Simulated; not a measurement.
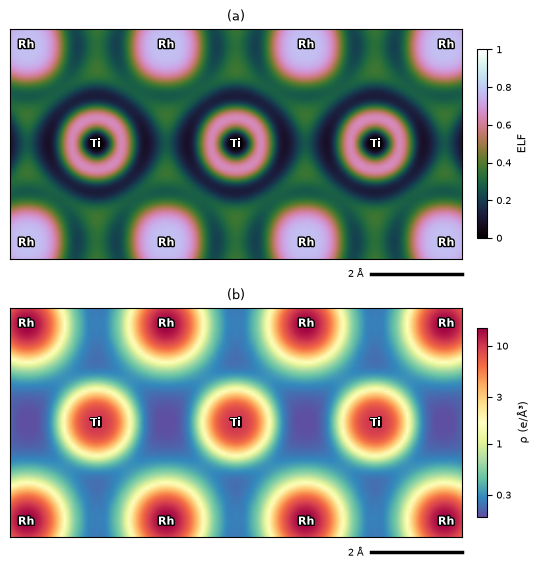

TiRh. (a) ELF; (b) valence electron density on the (11̄0) plane of the conventional cell.

Space group Pm-3m; computed without spin polarisation.

Computed with DFT PBEsol, scalar-relativistic, plane waves, PAW.

In a PAW calculation such maps are meaningful between the atoms, not at the nuclei.

What do the fields say about this system?

Answer. The section cuts through Ti and Rh sites. Ti–Rh (2.66 Å): ρ at the midpoint is about 0.32 e/Å³; the ELF is about 0.25 at the midpoint; no localised pair shows between them. Between the atoms the lowest density in this plane is 0.18 e/Å³. The features right at Ti and Rh lie inside the PAW spheres, where the map follows smoothed inner orbitals and isn't to be read closely.

The PBEsol cell relaxation behind this (2 atoms in its input) took 11 s (wall time) on one thread of Intel Xeon Platinum 8488C (Sapphire Rapids), with a peak memory of 0.45 GiB. The host was shared, so the time is rough. The program was a development build.
